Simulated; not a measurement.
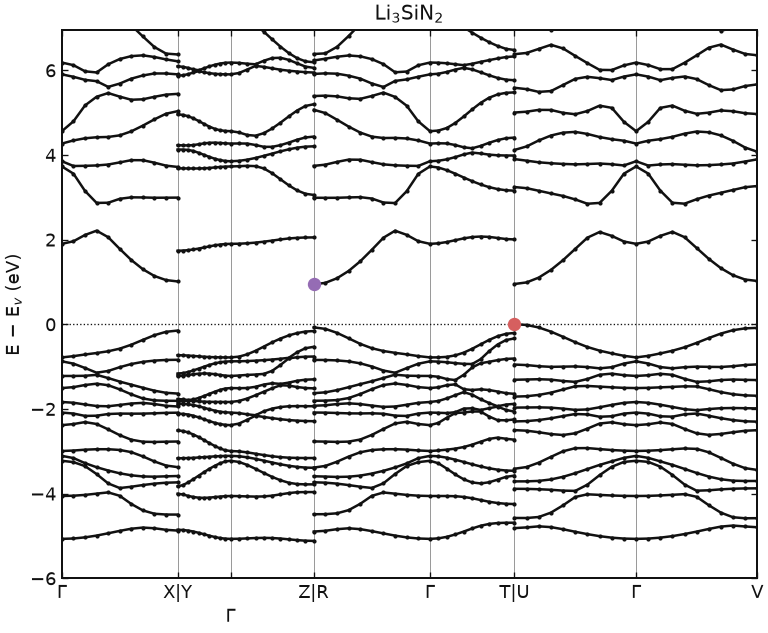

Band structure of Li₃SiN₂, space group P1 (No. 1), 12 atoms in the cell. Level of theory: DFT PBE, scalar-relativistic, plane waves, PAW, no spin polarisation, 8×6×4 k mesh, 420 eV cutoff. Energies are counted from the top of the valence band.

The material is gapped. The gap along this path is 0.94 eV, from the valence-band top at U to the conduction-band bottom at R; the smallest direct gap, at U, is only slightly larger at 0.95 eV. Points of the k mesh off the path narrow it to 0.70 eV. The top valence level at U is a single band, not degenerate (spin aside). The top valence band spans 0.8 eV and the lowest conduction band 1.3 eV. The direct gaps are 1.11 eV at V and 2.68 eV at Γ.

The structure is an invented one, so it need not be a known or stable phase.

Run time: the PBE single point behind this (12 atoms in its input) took 6.7 min of wall time on one thread of Arm Neoverse V1, with a peak memory of 1.4 GiB. The host was shared with other jobs. The program was a development build.
